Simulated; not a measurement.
**Single-point calculation of WI2O2**

System: WI2O2 (5 atoms in the cell).
Method: DFT, revPBE, plane waves, PAW, no spin polarisation.

The structure derives from an entry of the Crystallography Open Database.

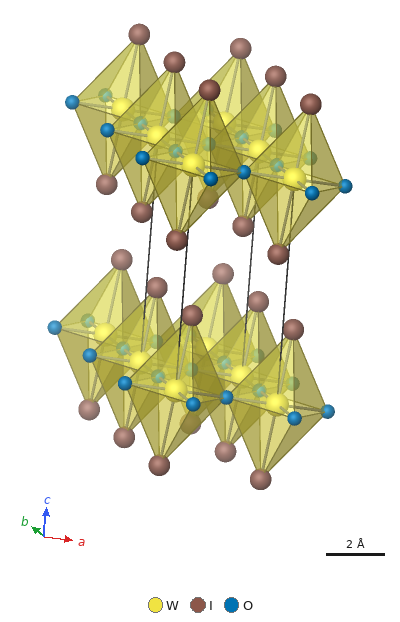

*The structure as given in the input (polyhedral view of the reduced cell, repeated 1 × 2 × 1, seen slightly off an axis; polyhedra are completed across the faces of the cell). An atom can appear more than once, as a periodic image.*

Input:
```yaml
crystal:
  lattice:
    - [-1.901982169552, 1.902656077087, 8.407116787825]
    - [1.901982169552, -1.902656077087, 8.407116787825]
    - [1.901982169552, 1.902656077087, -8.407116787825]
  atoms:
    - { symbol: W, position: [1.669176848743e-19, 1.669176848743e-19, 5.207284258857e-35] }
    - { symbol: I, position: [0.1611668448178, 0.1611668448178, -2.311331049285e-34] }
    - { symbol: I, position: [0.8388331551822, 0.8388331551822, -2.43201655411e-34] }
    - { symbol: O, position: [0.5, 1.669176848743e-19, 0.5] }
    - { symbol: O, position: [1.669176848743e-19, 0.5, 0.5] }
basis:
  ecutwfc: 420
  ecutrho_ratio: 9
kpoints:
  mp_grid: { grid: [3, 3, 3] }
hamiltonian:
  xc: revpbe
scf:
  occupations: { method: gaussian, width: 0.05 }
output:
  forces: true
  stress: true
```

Launch command:
```bash
dft run input.yaml --threads 4 --pin off --max-ram 8192MiB --backend cpu --events-out ev --progress --plain --runs-dir out
```

Output:
```
basis.fft_grid_basis auto: the FFT boxes are laid along the combinations [[1, 0, 1], [0, 1, 1], [0, 0, 1]] of the cell's own vectors, 3.805, 3.804 and 8.827 Å long. The dense box has 40×40×90 points. Along the cell's own vectors, as sized, it would have 90×90×90, 5.06 times as many. Of the 8 symmetry operations that the crystal satisfies within crystal.symmetry.tolerance (time reversal apart; of a slab, those that keep its plane) the dense box along the cell's own vectors carries 8, and the one as laid loses 6 of those. basis.fft_grid_basis: typed keeps the cell's own vectors: state it where this run's energies or levels are differenced outside the engine with another run's, or held beside a run that keeps those vectors.
Engine: dft, aarch64-unknown-linux-gnu
Pseudopotentials: kind: paw
Pseudopotential: W, paw, valence charge 14, recommended cutoff 420 eV (normal), W.paw
Pseudopotential: I, paw, valence charge 17, recommended cutoff 420 eV (normal), I.paw
Pseudopotential: O, paw, valence charge 6, recommended cutoff 420 eV (normal), O.paw
Functional definition: revPBE
  parameter kappa = 1.245
  parameter beta = 0.06672455060314922
  exchange = pbe_x(kappa = kappa, mu = beta*pi^2/3)
  correlation = pbe_c(beta = beta)
Crystal: 5 atoms, lattice volume = 121.695 Å³
Basis set: ecut = 420 eV, 2377 PW (Γ), FFT grids on a1+a3, a2+a3, a3, exchange–correlation on 80×80×180 points (8 copies of the dense FFT grid, shifted against one another)
Bands: 35, of which v1, the nominal top of the filled ones, is band 30 counted from 1 (29 counted from 0)
Symmetry: 8 space group operations
Space group: Immm (ITA 71), of the structure as read, at distance tolerance 5.0e-5 Å
k-points: 8 of 27
Non-local potential: W, projectors of the file, l = 0: 3, l = 1: 2, l = 2: 2, l = 3: 1
Non-local potential: I, projectors of the file, l = 0: 2, l = 1: 2, l = 2: 2, l = 3: 2
Non-local potential: O, projectors of the file, l = 0: 2, l = 1: 2, l = 2: 1
PAW form: soft (Blöchl's): semilocal exchange-correlation on the pseudo side does not see the compensation charge
PAW frozen core: W, regenerated for the run's functional, and the local potential with it (the file was generated under x = pbe(κ = 0.804, μ = 0.2195149727645171), c = pbe(β = 0.06672455060314922))
PAW frozen core: I, regenerated for the run's functional, and the local potential with it (the file was generated under x = pbe(κ = 0.804, μ = 0.2195149727645171), c = pbe(β = 0.06672455060314922))
PAW frozen core: O, regenerated for the run's functional, and the local potential with it (the file was generated under x = pbe(κ = 0.804, μ = 0.2195149727645171), c = pbe(β = 0.06672455060314922))
PAW one-centre angular grid: W, 590 points (default); XC on 64 Gauss nodes
PAW one-centre angular grid: I, 590 points (default); XC on 64 Gauss nodes
PAW one-centre angular grid: O, 110 points (default); XC on 64 Gauss nodes
Initial density: superposition of atomic densities (neutral atoms: chi_scale 0, normalization atom), corrected by the library's trained network
Initial wavefunctions: pseudopotential atomic-orbital guess
Functional: x = revpbe(κ = 1.245, μ = 0.2195149727645171), c = pbe(β = 0.06672455060314922)
SCF iter   1: F=—  HF=-26571.436226 eV  |F-HF|=—  |Δ(HF+E_count)|=         —  Δρ=5.95e-3  dr2=1.64e-1  ethr=1.77e-3  ⟨swp⟩=7.4  Hψ=1210  notcnv=0
preconditioner: auto → LDOS  [insulator: Δε(μ)=0.627 eV  Ē_g=9.588 eV  σ=0.050 eV  W_gap=0.64  n_scr=26 (ndim 8)  ℏωp=19.0 eV  f_vac=0.097  D(μ)=6.93/eV (n_scr^D=60)  ε∞_Penn≈4.9  β→1.0]
SCF iter   2: F=—  HF=-26571.583048 eV  |F-HF|=—  |Δ(HF+E_count)|=   1.47e-1  Δρ=1.91e-2  dr2=1.26e0  ethr=2.73e-4  ⟨swp⟩=3.2  Hψ=564  notcnv=0  defer=6  recentre
preconditioner: auto → Resta (q_TF=auto, 2.425 Å⁻¹)  ε∞=4.8  [insulator: Δε(μ)=0.548 eV  Ē_g=9.791 eV  σ=0.050 eV  W_gap=1.00  n_scr=26 (ndim 8)  ℏωp=19.0 eV  f_vac=0.103  D(μ)=0.00/eV (n_scr^D=0)  ε∞_Penn≈4.8  β→0.5]
SCF iter   3: F=—  HF=-26571.423943 eV  |F-HF|=—  |Δ(HF+E_count)|=   1.59e-1  Δρ=3.66e-3  dr2=3.85e-2  ethr=2.73e-4  ⟨swp⟩=3.1  Hψ=516  notcnv=0  defer=6
SCF iter   4: F=—  HF=-26571.423141 eV  |F-HF|=—  |Δ(HF+E_count)|=   8.02e-4  Δρ=1.51e-3  dr2=1.09e-2  ethr=6.41e-5  ⟨swp⟩=1.0  Hψ=336  notcnv=0  defer=6
SCF iter   5: F=—  HF=-26571.423014 eV  |F-HF|=—  |Δ(HF+E_count)|=   1.27e-4  Δρ=5.28e-4  dr2=3.78e-4  ethr=1.81e-5  ⟨swp⟩=1.0  Hψ=274  notcnv=0  defer=6
SCF iter   6: F=—  HF=-26571.423106 eV  |F-HF|=—  |Δ(HF+E_count)|=   9.18e-5  Δρ=2.87e-4  dr2=1.20e-4  ethr=6.30e-7  ⟨swp⟩=1.8  Hψ=291  notcnv=0  defer=6
SCF iter   7: F=—  HF=-26571.423187 eV  |F-HF|=—  |Δ(HF+E_count)|=   8.13e-5  Δρ=2.12e-4  dr2=9.66e-5  ethr=2.01e-7  ⟨swp⟩=2.0  Hψ=384  notcnv=0  defer=6
SCF iter   8: F=—  HF=-26571.423193 eV  |F-HF|=—  |Δ(HF+E_count)|=   5.95e-6  Δρ=5.20e-5  dr2=5.35e-6  ethr=1.61e-7  ⟨swp⟩=1.6  Hψ=281  notcnv=0  defer=6
SCF iter   9: F=—  HF=-26571.423195 eV  |F-HF|=—  |Δ(HF+E_count)|=   1.55e-6  Δρ=4.44e-5  dr2=5.99e-6  ethr=8.91e-9  ⟨swp⟩=2.0  Hψ=372  notcnv=0  defer=6
SCF iter  10: F=—  HF=-26571.423195 eV  |F-HF|=—  |Δ(HF+E_count)|=   6.56e-8  Δρ=2.48e-5  dr2=2.45e-6  ethr=8.91e-9  ⟨swp⟩=1.5  Hψ=286  notcnv=0  defer=6
SCF iter  11: F=-26571.423195 eV  HF=-26571.423195 eV  |F-HF|=3.35e-10  |Δ(HF+E_count)|=   2.14e-8  Δρ=1.60e-6  dr2=6.06e-9  ethr=2.03e-10  ⟨swp⟩=4.0  Hψ=1011  notcnv=0
SCF 1 converged in 11 iterations: F = -26571.423195 eV  dr2 = 6.06e-9
  greatest PAW one-centre occupation: 1.000 electrons in one spin orbital (limit 2), on the W atom at site 0 (counted from 0), in its partial waves of l = 0
```

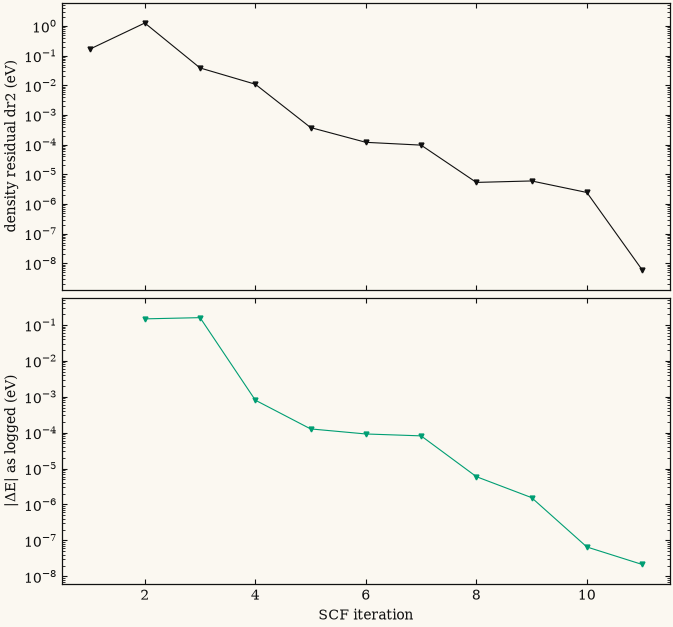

*Convergence of the self-consistent field: density residual dr2 and size of the energy change against the SCF iteration.*

The residual comes down, with one marked jump up, by a factor of about 8, at step 2.

```
SCF converged after 11 iterations
Free energy (F): -26571.423195 eV
Harris-Foulkes:  -26571.423195 eV  (|F-HF|=3.35e-10)
Internal energy: -26571.413474 eV  (E = F + TS)
E sigma→0 (E₀):  -26571.418334 eV
Entropy (-TS):   -0.009720 eV (-1.944 meV/atom)
Fermi energy:    7.046191 eV
--- Per-component energies (eV) ---
  E_band       = -1057.184279
  E_kinetic    = 1173.734385
  E_local      = -6477.368408  (includes V_loc(G=0)·N_el)
  E_nonlocal   = -91.042778
  E_hartree    = 3020.605681
  E_xc         = -668.808699
  E_vxc        = -680.138520  (∫ρ·V_xc dr)
  E_paw        = -18532.514763  (= ΣΔE_a)
  E_vpaw       = -1023.582681  (= ΣTr[D̂ρ^β])
  E_aug_tail   = 0.000092  (compensation charges beyond the density's cutoff)
  E_ewald      = -4995.888030
  E_core_change = -0.130954  (= ΣΔE_core)
  E_smearing   = -0.009720  (= −TS)
  E_closure    = -0.000000  (closes the sum)
  Σ components = -26571.423195   (vs F -26571.423195, Δ=0.00e0)
--- Forces (eV/Å), atoms counted from 1 ---
  atom   1  W      0.00000000     0.00000000     0.00000000
  atom   2  I      0.00000000     0.00000000     0.04878178
  atom   3  I      0.00000000     0.00000000    -0.04878178
  atom   4  O      0.00000000     0.00000000    -0.00000000
  atom   5  O      0.00000000     0.00000000    -0.00000000
  max |Σ_I F_I| component: 6.94e-18 eV/Å
--- Stress (GPa, compression-positive) ---
        2.701237       0.000000       0.000000
        0.000000       2.632289       0.000000
        0.000000       0.000000       4.035937
  P = ⅓ Tr σ = 3.1232 GPa (31.232 kbar)
```

Summary:

- outcome: converged
- space group (tolerance 0.01 Å): I4/mmm (139)
- electrons treated: 60
- free energy: −26571.4232 eV
- Fermi energy: 7.046 eV
- pressure: 3.12 GPa
- largest force (length of the vector): 0.049 eV/Å
- hardware: 4 threads of Arm Neoverse V2, 24 GiB of memory available, shared host
- wall time: 1.1 s (CPU time 3.6 s)
- peak memory: 0.51 GiB

Remarks:

Settings chosen away from the usual ones: hamiltonian.xc = "revpbe", basis.ecutrho_ratio = 9, kpoints.mp_grid.grid = [3, 3, 3]. These settings are looser than, or depart from, a standard set-up, so the numbers are not reference values for this system. Spin–orbit coupling is left out, which matters for W.
